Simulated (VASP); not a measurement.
## HoAl2Ge2: structure and properties in VASP

Wanted: the relaxed cell of HoAl2Ge2 and its properties. The steps: magnetic order: ferromagnetic, magnetic order: antiferromagnetic, q = (0, 0, 1/2), magnetic order: antiferromagnetic, q = (1/2, 1/2, 1/2), magnetic order: antiferromagnetic, q = (1/2, 1/2, 0), first try, full relaxation (r2SCAN + U) and single point with fields (r2SCAN + U). The start is a computed cell from the Materials Project.

Calculated with VASP 6.6.1; r2SCAN, DFT+U (Ho f 6 eV), spin-polarised from a ferromagnetic start (one magnetic atom a cell); plane waves and PAW (Ho, Al, Ge_d).

**1. The starting structure**

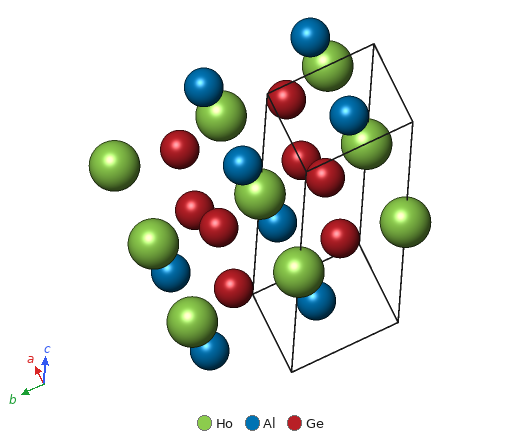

Start, viewed from a free direction; holmium green, aluminium blue, germanium red. 2×2×1 cells are drawn. Some periodic images of atoms are drawn too.

As a file:

```xyz
5
Lattice="4.2262 0.0000 0.0000 -2.1131 3.6600 0.0000 0.0000 0.0000 6.5948" Properties=species:S:1:pos:R:3 pbc="T T T"
Ho    0.0000    0.0000    3.2974
Al    0.0000    2.4400    0.9556
Al    2.1131    1.2200    5.6392
Ge    0.0000    2.4400    4.9980
Ge    2.1131    1.2200    1.5967
```

**2. Magnetic order: ferromagnetic**

The properties of a magnet depend on its order, so a few collinear patterns are compared first on the cell as listed, beginning with all moments parallel. r2SCAN adds the kinetic-energy density, costs more than a GGA and is run with LASPH. A Hubbard U penalises fractional filling of the localised shell, which semilocal functionals favour.

File INCAR:

```
SYSTEM = HoAl2Ge2
PREC = Accurate
ENCUT = 450
EDIFF = 1E-06
NELM = 150
ISMEAR = 1
SIGMA = 0.2
LREAL = .FALSE.
ALGO = Normal
METAGGA = R2SCAN
LASPH = .TRUE.
NBANDS = 39
ISPIN = 2
MAGMOM = 4 0 0 0 0
LDAU = .TRUE.
LDAUTYPE = 2
LDAUL = 3 -1 -1
LDAUU = 6 0 0
LDAUJ = 0 0 0
LDAUPRINT = 1
LMAXMIX = 6
AMIX = 0.2
BMIX = 1E-04
AMIX_MAG = 0.8
BMIX_MAG = 1E-04
LORBIT = 11
LWAVE = .FALSE.
LCHARG = .FALSE.
KPAR = 8
ISIF = 2
```

File POSCAR:

```
HoAl2Ge2
1.0
    4.2262131286      0.0000000000      0.0000000000
   -2.1131065643      3.6600079312      0.0000000000
    0.0000000000      0.0000000000      6.5947951900
Ho Al Ge
1 2 2
Direct
    0.0000000000      0.0000000000      0.5000000000
    0.3333333300      0.6666666700      0.1448989900
    0.6666666700      0.3333333300      0.8551010100
    0.3333333300      0.6666666700      0.7578778200
    0.6666666700      0.3333333300      0.2421221800
```

File KPOINTS:

```
Automatic mesh
0
Gamma
6 6 4
0 0 0
```

PAW data sets: Ho, Al and Ge_d (PBE family, release 64).

Run with:

```sh
> mpirun -np 8 vasp_std
```

Output:

```text
[banner, memory and clock lines left out]
running    8 mpi-ranks, on    1 nodes
 distrk:  each k-point on    1 cores,    8 groups
 distr:  one band on    1 cores,    1 groups

 POSCAR found type information on POSCAR HoAlGe
 POSCAR found :  3 types and       5 ions
|                                                                             |
|           W    W    AA    RRRRR   N    N  II  N    N   GGGG   !!!           |
|           W    W   A  A   R    R  NN   N  II  NN   N  G    G  !!!           |
|           W    W  A    A  R    R  N N  N  II  N N  N  G       !!!           |
|           W WW W  AAAAAA  RRRRR   N  N N  II  N  N N  G  GGG   !            |
|           WW  WW  A    A  R   R   N   NN  II  N   NN  G    G                |
|           W    W  A    A  R    R  N    N  II  N    N   GGGG   !!!           |
|                                                                             |
|     For optimal performance we recommend to set                             |
|       NCORE = 2 up to number-of-cores-per-socket                            |
|     NCORE specifies how many cores store one orbital (NPAR=cpu/NCORE).      |
|     This setting can greatly improve the performance of VASP for DFT.       |
|     The default, NCORE=1 might be grossly inefficient on modern             |
|     multi-core architectures or massively parallel machines. Do your        |
|     Unfortunately you need to use the default for GW and RPA                |
|     calculations (for HF NCORE is supported but not extensively tested      |
|     yet).                                                                   |
|                                                                             |

|                                                                             |
|               ----> ADVICE to this user running VASP <----                  |
|                                                                             |
|     You enforced a specific xc type in the INCAR file but a different       |
|     [... a line on the potential file left out ...]
|     I HOPE YOU KNOW WHAT YOU ARE DOING!                                     |
|                                                                             |

 LDA part: xc-table for (None), standard interpolation
 POSCAR, INCAR and KPOINTS ok, starting setup
 FFT: planning ... GRIDC
 FFT: planning ... GRID_SOFT
 FFT: planning ... GRID
 WAVECAR not read
 entering main loop
       N       E                     dE             d eps       ncg     rms          rms(c)
DAV:   1     0.394810651225E+03    0.39481E+03   -0.21546E+04  5315   0.543E+03
DAV:   2     0.200111016053E+02   -0.37480E+03   -0.35259E+03  4841   0.954E+02
DAV:   3    -0.683910168609E+02   -0.88402E+02   -0.85874E+02  4334   0.206E+02
DAV:   4    -0.786458941637E+02   -0.10255E+02   -0.10090E+02  6580   0.694E+01
DAV:   5    -0.800323088703E+02   -0.13864E+01   -0.13419E+01  6366   0.196E+01    0.517E+01
DAV:   6    -0.824144398433E+02   -0.23821E+01   -0.30836E+01  5403   0.184E+02    0.109E+02
DAV:   7    -0.761195460364E+02    0.62949E+01   -0.43444E+00  5805   0.393E+01    0.771E+01
DAV:   8    -0.757662771350E+02    0.35327E+00   -0.17241E+01  6307   0.738E+01    0.348E+01
DAV:   9    -0.772803220475E+02   -0.15140E+01   -0.61862E+00  6461   0.395E+01    0.193E+01
DAV:  10    -0.798725056190E+02   -0.25922E+01   -0.24930E+00  6467   0.405E+01    0.148E+01
DAV:  11    -0.801499824948E+02   -0.27748E+00   -0.24605E-01  6426   0.142E+01    0.101E+01
DAV:  12    -0.802677340471E+02   -0.11775E+00   -0.17239E-01  6461   0.161E+01    0.809E+00
DAV:  13    -0.802842499492E+02   -0.16516E-01   -0.19455E-01  6582   0.140E+01    0.781E+00
DAV:  14    -0.803084071463E+02   -0.24157E-01   -0.83588E-02  6896   0.361E+00    0.103E+01
DAV:  15    -0.802504934425E+02    0.57914E-01   -0.15715E-02  6956   0.383E+00    0.145E+01
DAV:  16    -0.802509734362E+02   -0.47999E-03   -0.40436E-03  5823   0.266E-01    0.146E+01
DAV:  17    -0.802494030234E+02    0.15704E-02   -0.35068E-04  6788   0.277E-01    0.145E+01
DAV:  18    -0.802307849521E+02    0.18618E-01   -0.11698E-03  6294   0.111E+00    0.144E+01
DAV:  19    -0.802605075279E+02   -0.29723E-01   -0.53654E-04  5932   0.620E-01    0.138E+01
DAV:  20    -0.802352975644E+02    0.25210E-01   -0.25619E-03  5811   0.134E+00    0.151E+01
DAV:  21    -0.802291398525E+02    0.61577E-02   -0.12946E-03  6875   0.570E-01    0.159E+01
DAV:  22    -0.802080274641E+02    0.21112E-01   -0.13903E-03  6511   0.102E+00    0.174E+01
DAV:  23    -0.802093771601E+02   -0.13497E-02   -0.84275E-03  5730   0.215E+00    0.148E+01
DAV:  24    -0.802384706737E+02   -0.29094E-01   -0.94322E-03  6195   0.141E+00    0.140E+01
DAV:  25    -0.802967682820E+02   -0.58298E-01   -0.22929E-02  5696   0.247E+00    0.191E+01
DAV:  26    -0.802528451479E+02    0.43923E-01   -0.62311E-02  6040   0.517E+00    0.368E+01
DAV:  27    -0.802576309670E+02   -0.47858E-02   -0.42965E-02  6449   0.589E+00    0.334E+01
DAV:  28    -0.803056492270E+02   -0.48018E-01   -0.36568E-02  6562   0.388E+00    0.233E+01
DAV:  29    -0.803009936796E+02    0.46555E-02   -0.52383E-03  7012   0.113E+00    0.224E+01
DAV:  30    -0.803018206193E+02   -0.82694E-03   -0.57520E-03  6056   0.250E+00    0.206E+01
[...]
DAV:  84    -0.803995166513E+02   -0.17180E-04   -0.28742E-06  3321   0.859E-02    0.396E-02
DAV:  85    -0.803995276649E+02   -0.11014E-04   -0.64816E-07  2371   0.559E-02    0.381E-02
DAV:  86    -0.803995745926E+02   -0.46928E-04   -0.25939E-06  3287   0.219E-01    0.323E-02
DAV:  87    -0.803995964977E+02   -0.21905E-04   -0.17112E-06  2833   0.104E-01    0.327E-02
DAV:  88    -0.803994814169E+02    0.11508E-03   -0.10168E-05  4072   0.490E-01    0.478E-02
DAV:  89    -0.803994851616E+02   -0.37447E-05   -0.24977E-06  3130   0.368E-02    0.501E-02
DAV:  90    -0.803994894118E+02   -0.42503E-05   -0.66722E-07  2612   0.160E-02    0.537E-02
DAV:  91    -0.803994305302E+02    0.58882E-04   -0.27637E-06  2944   0.265E-01    0.546E-02
DAV:  92    -0.803994693154E+02   -0.38785E-04   -0.11819E-06  2745   0.159E-01    0.596E-02
DAV:  93    -0.803994772943E+02   -0.79789E-05   -0.17063E-07  2064   0.412E-02    0.615E-02
DAV:  94    -0.803994494261E+02    0.27868E-04   -0.62440E-07  2343   0.134E-01    0.844E-02
DAV:  95    -0.803994501422E+02   -0.71603E-06   -0.47879E-07  2215   0.788E-03
   1 F= -.80399450E+02 E0= -.80400375E+02  d E =0.277520E-02  mag=     4.1341
```

It took 11 min on 8 MPI ranks of Intel Xeon Platinum 8259CL at 2.50GHz (Skylake/Cascade Lake), shared host; peak memory 3.1 GiB; 77 min of CPU time.

The logs omit lines about the potential files and the build; timing stands in the text.

OUTCAR, selected parts (step 2):

```text
ion  position               nearest neighbor table
   1  0.000  0.000  0.500-   4 2.97   5 2.97   5 2.97   4 2.97   5 2.97   4 2.97   2 3.38   3 3.38
                             2 3.38   3 3.38   3 3.38   2 3.38
   2  0.333  0.667  0.145-   5 2.52   5 2.52   5 2.52   4 2.55   3 3.10   3 3.10   3 3.10   1 3.38
                             1 3.38   1 3.38
   3  0.667  0.333  0.855-   4 2.52   4 2.52   4 2.52   5 2.55   2 3.10   2 3.10   2 3.10   1 3.38
                             1 3.38   1 3.38
   4  0.333  0.667  0.758-   3 2.52   3 2.52   3 2.52   2 2.55   1 2.97   1 2.97   1 2.97
   5  0.667  0.333  0.242-   2 2.52   2 2.52   2 2.52   3 2.55   1 2.97   1 2.97   1 2.97

  LATTYP: Found a hexagonal cell.
 ALAT       =     4.2262131286
 C/A-ratio  =     1.5604502161

 Subroutine GETGRP returns: Found 12 space group operations
 (whereof 12 operations were pure point group operations)

The static configuration has the point symmetry D_3d.

 Found     24 irreducible k-points:

   k-points           NKPTS =     24   k-points in BZ     NKDIM =     24   number of bands    NBANDS=     39

   dimension x,y,z NGX =    30 NGY =   30 NGZ =   48
   dimension x,y,z NGXF=    60 NGYF=   60 NGZF=   96

   ENCUT  =  450.0 eV  33.07 Ry    5.75 a.u.   7.31  7.31 11.41*2*pi/ulx,y,z

   NELECT =      55.0000    total number of electrons

 k-points in reciprocal lattice and weights: Automatic mesh
   0.00000000  0.00000000  0.00000000       0.007
   0.16666667  0.00000000  0.00000000       0.042
   0.33333333  0.00000000  0.00000000       0.042
   0.50000000  0.00000000  0.00000000       0.021
   0.16666667  0.16666667  0.00000000       0.042
   0.33333333  0.16666667  0.00000000       0.083
   0.33333333  0.33333333  0.00000000       0.014
   0.00000000  0.00000000  0.25000000       0.014
   0.16666667  0.00000000  0.25000000       0.042
[...]
0.33333333  0.16666667  0.50000000       0.083
   0.33333333  0.33333333  0.50000000       0.014

atom =   1  type =  1  l = 3

 onsite density matrix

spin component  1

  0.9953 -0.0000  0.0000  0.0003  0.0000 -0.0000  0.0000
 -0.0000  0.9955  0.0000  0.0000 -0.0009  0.0000 -0.0000
  0.0000  0.0000  0.9939 -0.0000  0.0000 -0.0009 -0.0000
  0.0003  0.0000 -0.0000  0.9950  0.0000  0.0000 -0.0000
  0.0000 -0.0009  0.0000  0.0000  0.9939  0.0000  0.0000
 -0.0000  0.0000 -0.0009  0.0000  0.0000  0.9955  0.0000
  0.0000 -0.0000 -0.0000 -0.0000  0.0000  0.0000  0.9943

spin component  2

  0.0054 -0.0000  0.0000  0.0019 -0.0000  0.0000  0.0000
 -0.0000  0.0080 -0.0000 -0.0000  0.0323 -0.0000  0.0000
  0.0000 -0.0000  0.9904  0.0000  0.0000  0.0323 -0.0000
  0.0019 -0.0000  0.0000  0.0024  0.0000  0.0000  0.0000
 -0.0000  0.0323  0.0000  0.0000  0.9904  0.0000  0.0000
  0.0000 -0.0000  0.0323  0.0000  0.0000  0.0080  0.0000
  0.0000  0.0000 -0.0000  0.0000  0.0000  0.0000  0.9921

 occupancies and eigenvectors

  o =  0.0014  v =  0.0000  0.0000  0.0000  0.0000  0.0000  0.0000  0.0000 -0.4428 -0.0000  0.0000  0.8966  0.0000 -0.0000  0.0000      0.0000  0.0000  0.0000  0.0000  0.0000  0.0000  0.0000  0.0000  0.0000  0.0000  0.0000  0.0000  0.0000  0.0000
  o =  0.0063  v =  0.0000  0.0000  0.0000  0.0000  0.0000  0.0000  0.0000  0.8966  0.0000 -0.0000  0.4428 -0.0000 -0.0000 -0.0000      0.0000  0.0000  0.0000  0.0000  0.0000  0.0000  0.0000  0.0000  0.0000  0.0000  0.0000  0.0000  0.0000  0.0000
  o =  0.0069  v =  0.0000  0.0000  0.0000  0.0000  0.0000  0.0000  0.0000 -0.0000 -0.0057  0.0328 -0.0000  0.0002 -0.9994 -0.0000      0.0000  0.0000  0.0000  0.0000  0.0000  0.0000  0.0000  0.0000  0.0000  0.0000  0.0000  0.0000  0.0000  0.0000
  o =  0.0069  v =  0.0000  0.0000  0.0000  0.0000  0.0000  0.0000  0.0000  0.0000 -0.9994 -0.0002  0.0000  0.0328  0.0057 -0.0000      0.0000  0.0000  0.0000  0.0000  0.0000  0.0000  0.0000  0.0000  0.0000  0.0000  0.0000  0.0000  0.0000  0.0000
  o =  0.9915  v =  0.0000  0.0000  0.0000  0.0000  0.0000  0.0000  0.0000  0.0000 -0.0328  0.0000  0.0000 -0.9995  0.0000  0.0000      0.0000  0.0000  0.0000  0.0000  0.0000  0.0000  0.0000  0.0000  0.0000  0.0000  0.0000  0.0000  0.0000  0.0000
  o =  0.9915  v =  0.0000  0.0000  0.0000  0.0000  0.0000  0.0000  0.0000  0.0000  0.0000  0.9995  0.0000  0.0000  0.0328 -0.0000      0.0000  0.0000  0.0000  0.0000  0.0000  0.0000  0.0000  0.0000  0.0000  0.0000  0.0000  0.0000  0.0000  0.0000
  o =  0.9921  v =  0.0000  0.0000  0.0000  0.0000  0.0000  0.0000  0.0000  0.0000  0.0000 -0.0000  0.0000  0.0000 -0.0000  1.0000      0.0000  0.0000  0.0000  0.0000  0.0000  0.0000  0.0000  0.0000  0.0000  0.0000  0.0000  0.0000  0.0000  0.0000
  o =  0.9935  v =  0.0000  0.4124 -0.0000  0.0000  0.9110 -0.0000 -0.0000  0.0000  0.0000  0.0000  0.0000  0.0000  0.0000  0.0000      0.0000  0.0000  0.0000  0.0000  0.0000  0.0000  0.0000  0.0000  0.0000  0.0000  0.0000  0.0000  0.0000  0.0000
  o =  0.9935  v = -0.0000  0.0000  0.9110 -0.0000  0.0000  0.4124 -0.0000  0.0000  0.0000  0.0000  0.0000  0.0000  0.0000  0.0000      0.0000  0.0000  0.0000  0.0000  0.0000  0.0000  0.0000  0.0000  0.0000  0.0000  0.0000  0.0000  0.0000  0.0000
  o =  0.9943  v =  0.0000 -0.0000 -0.0000  0.0000 -0.0000 -0.0000 -1.0000  0.0000  0.0000  0.0000  0.0000  0.0000  0.0000  0.0000      0.0000  0.0000  0.0000  0.0000  0.0000  0.0000  0.0000  0.0000  0.0000  0.0000  0.0000  0.0000  0.0000  0.0000
  o =  0.9948  v = -0.5278  0.0000  0.0000  0.8494 -0.0000 -0.0000  0.0000  0.0000  0.0000  0.0000  0.0000  0.0000  0.0000  0.0000      0.0000  0.0000  0.0000  0.0000  0.0000  0.0000  0.0000  0.0000  0.0000  0.0000  0.0000  0.0000  0.0000  0.0000
  o =  0.9955  v =  0.8494  0.0000  0.0000  0.5278 -0.0000 -0.0000  0.0000  0.0000  0.0000  0.0000  0.0000  0.0000  0.0000  0.0000      0.0000  0.0000  0.0000  0.0000  0.0000  0.0000  0.0000  0.0000  0.0000  0.0000  0.0000  0.0000  0.0000  0.0000
  o =  0.9959  v =  0.0000 -0.9110 -0.0000  0.0000  0.4124  0.0001  0.0000  0.0000  0.0000  0.0000  0.0000  0.0000  0.0000  0.0000      0.0000  0.0000  0.0000  0.0000  0.0000  0.0000  0.0000  0.0000  0.0000  0.0000  0.0000  0.0000  0.0000  0.0000
  o =  0.9959  v =  0.0000  0.0001 -0.4124  0.0000 -0.0000  0.9110 -0.0000  0.0000  0.0000  0.0000  0.0000  0.0000  0.0000  0.0000      0.0000  0.0000  0.0000  0.0000  0.0000  0.0000  0.0000  0.0000  0.0000  0.0000  0.0000  0.0000  0.0000  0.0000

 average (electrostatic) potential at core
       1 -44.8156       2 -78.0049       3 -78.0049       4 -77.8934       5 -77.8934

 E-fermi :   6.3742

 spin component 1
 k-point     1 :       0.0000    0.0000    0.0000
  band No.  band energies     occupation
    ...
     25       3.3217      1.00000
     26       3.3218      1.00000
     27       5.3897      1.00000
     28       5.6213      1.00000
     29       5.6214      1.00000
     30       6.6990     -0.02196
     31       6.7754     -0.00783
     32       6.7755     -0.00783
     33       6.9078     -0.00053
     34       7.8057     -0.00000
    ...

 k-point     2 :       0.1667    0.0000    0.0000
  band No.  band energies     occupation
    ...
     26       3.1544      1.00000
     27       3.5791      1.00000
     28       4.6596      1.00000
     29       5.1538      1.00000
     30       6.0583      1.02403
     31       7.3320     -0.00000
     32       7.5431     -0.00000
     33       7.6079     -0.00000
     34       8.1714     -0.00000
     35       8.5283     -0.00000
    ...

 k-point     3 :       0.3333    0.0000    0.0000
  band No.  band energies     occupation
    ...
     26       1.7429      1.00000
     27       2.8366      1.00000
     28       3.7679      1.00000
     29       3.7961      1.00000
     30       5.1761      1.00000
     31       7.7107     -0.00000
     32       8.1448     -0.00000
     33       8.7805     -0.00000
     34       9.2895     -0.00000
     35       9.8145     -0.00000
    ...

 k-point     4 :       0.5000    0.0000    0.0000
  band No.  band energies     occupation
    ...
     26       2.2612      1.00000
     27       2.6822      1.00000
     28       2.6891      1.00000
     29       3.4956      1.00000
     30       4.7963      1.00000
     31       8.2676     -0.00000
     32       8.3074     -0.00000
     33       9.0268     -0.00000
     34       9.4264     -0.00000
     35       9.8744     -0.00000
    ...

 k-point     5 :       0.1667    0.1667    0.0000
  band No.  band energies     occupation
    ...
     25       0.6936      1.00000
     26       1.8999      1.00000
     27       2.5047      1.00000
     28       3.6653      1.00000
     29       4.4055      1.00000
     30       6.5214      0.02822
     31       7.2827     -0.00000
     32       7.7980     -0.00000
     33       8.4363     -0.00000
     34       9.1164     -0.00000
    ...

 k-point     6 :       0.3333    0.1667    0.0000
  band No.  band energies     occupation
    ...
     25       0.5789      1.00000
     26       1.4492      1.00000
     27       2.0620      1.00000
     28       3.0742      1.00000
     29       3.4267      1.00000
     30       6.5277      0.01869
     31       8.0003     -0.00000
     32       8.2513     -0.00000
     33       8.7641     -0.00000
     34       9.1632     -0.00000
    ...

  Total        0.1286871      0.1286871      0.2969451      0.0000000      0.0000000      0.0000000
  in kB        2.0212078      2.0212078      4.6639298      0.0000000      0.0000000      0.0000000
  external PRESSURE =       2.9021151 kB  Pullay stress =       0.0000000 kB

  energy-cutoff  :      450.00
  volume of cell :      102.01
      direct lattice vectors                 reciprocal lattice vectors
     4.226213129  0.000000000  0.000000000     0.236618450  0.136611726  0.000000000
    -2.113106564  3.660007931  0.000000000     0.000000000  0.273223452  0.000000000
     0.000000000  0.000000000  6.594795190     0.000000000  0.000000000  0.151634732

 POSITION                                       TOTAL-FORCE (eV/Angst)
 -----------------------------------------------------------------------------------
      0.00000      0.00000      3.29740         0.000000      0.000000      0.000000
     -0.00000      2.44001      0.95558         0.000000     -0.000000     -0.041333
      2.11311      1.22000      5.63922         0.000000      0.000000      0.041333
     -0.00000      2.44001      4.99805        -0.000000     -0.000000     -0.037242
      2.11311      1.22000      1.59675         0.000000      0.000000      0.037242
 -----------------------------------------------------------------------------------
    total drift:                                0.000000     -0.000000      0.000000

  FREE ENERGIE OF THE ION-ELECTRON SYSTEM (eV)
  ---------------------------------------------------
  free  energy   TOTEN  =       -80.3994501422 eV

  energy  without entropy=      -80.4022253452  energy(sigma->0) =      -80.40037521

 total charge
# of ion       s       p       d       f       tot
--------------------------------------------------
    1        2.059   5.713   0.585   9.953  18.311
    2        0.409   0.368   0.000   0.000   0.777
    3        0.409   0.368   0.000   0.000   0.777
    4        1.104   1.463  10.000   0.000  12.567
    5        1.104   1.463  10.000   0.000  12.567
--------------------------------------------------
tot          5.085   9.374  20.586   9.953  44.999

 magnetization (x)
# of ion       s       p       d       f       tot
--------------------------------------------------
    1        0.004  -0.042   0.082   3.965   4.009
    2       -0.003  -0.003   0.000   0.000  -0.006
    3       -0.003  -0.003   0.000   0.000  -0.006
    4       -0.005  -0.013   0.002   0.000  -0.015
    5       -0.005  -0.013   0.002   0.000  -0.015
--------------------------------------------------
tot         -0.012  -0.073   0.086   3.965   3.966

[... 6 further parts left out ...]
```

The k-mesh is coarse for a metal. DFT+U on an f shell has many metastable occupations, and no search among them was made. The PAW data sets were made with PBE, which is usual practice but a small mismatch for other functionals.

This step gave:

```yaml
electronic_steps: 95
electrons: 55
bands: 39
irreducible_k_points: 24
symmetry_operations: 12
free_energy_toten: -80.3995 eV
energy_at_zero_smearing: -80.4004 eV
fermi_energy: 6.374 eV
pressure: 0.2902 GPa
moment_of_the_cell_from_the_last_line_of_the_log: 4.134 μB
metallic: yes
```

(Continued in part 2 of 4.)

[Lines on the potential files, build, host, timing and source positions are cut from VASP's logs without a mark.]

[Logs are printed without paths, hosts, clocks, repeated set-up lines and the standing remarks that a program may print on its own settings, such as how far it seeks lower states.]

[Hosts, paths, dates, database ids (printed as entryN), source tags and the programs' standing remarks are cut or masked in the printed files.]

[A measured line is paired with the nearest computed mode of its activity, which favours agreement.]

[In band tables of VASP the shares of atoms and orbitals are scaled to a sum of 1 inside the atoms' spheres.]
